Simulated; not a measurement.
# Absorption coefficient of Sb₂S₃

Stibnite (Sb₂S₃), orthorhombic, space group Pnma (No. 62); a = 11.311 Å, b = 3.839 Å and c = 11.223 Å. The program computed the response with LDA, for independent particles, on a mesh of 2 × 6 × 2 k-points with the bands interpolated in between, with Gaussian lines of 0.17 eV full width. The curve follows from the dielectric function for the field along the crystal's 11.22 Å period.

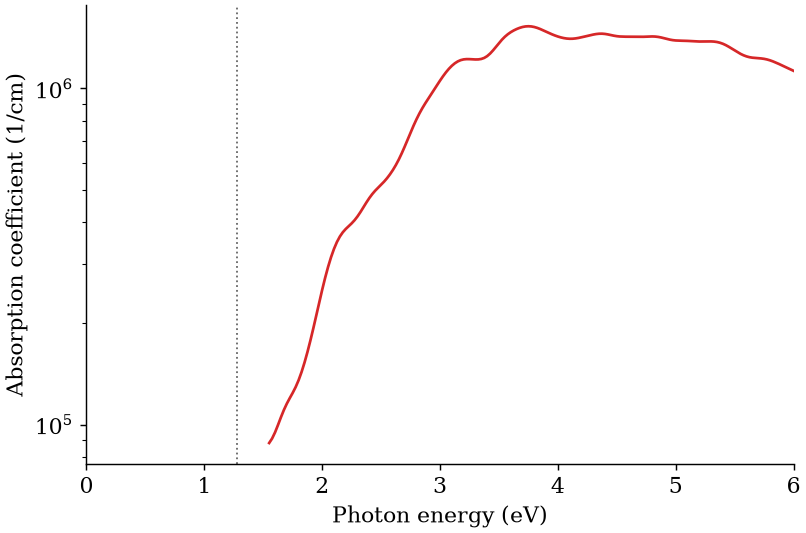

The dotted line marks the smallest vertical gap, 1.28 eV. The absorption curve is drawn from 1.5 eV on, since nearer the gap the width of the lines shapes it. At 2.5 eV the coefficient is 520000 per cm, so the intensity falls to 1/e within 19.3 nm.

Local fields are left out. Two errors of the gap work against each other: LDA as a rule makes it too small, and leaving out spin–orbit coupling, which is sizeable for Sb, as a rule makes it too large.

Run time: 4.2 min on 8 threads of Arm Neoverse V1, shared host (SCF, optical response and bands, LDA, Sb2S3, 20 atoms, k-mesh 2×5×2, cutoff 420 eV, dense mesh 2×6×2).
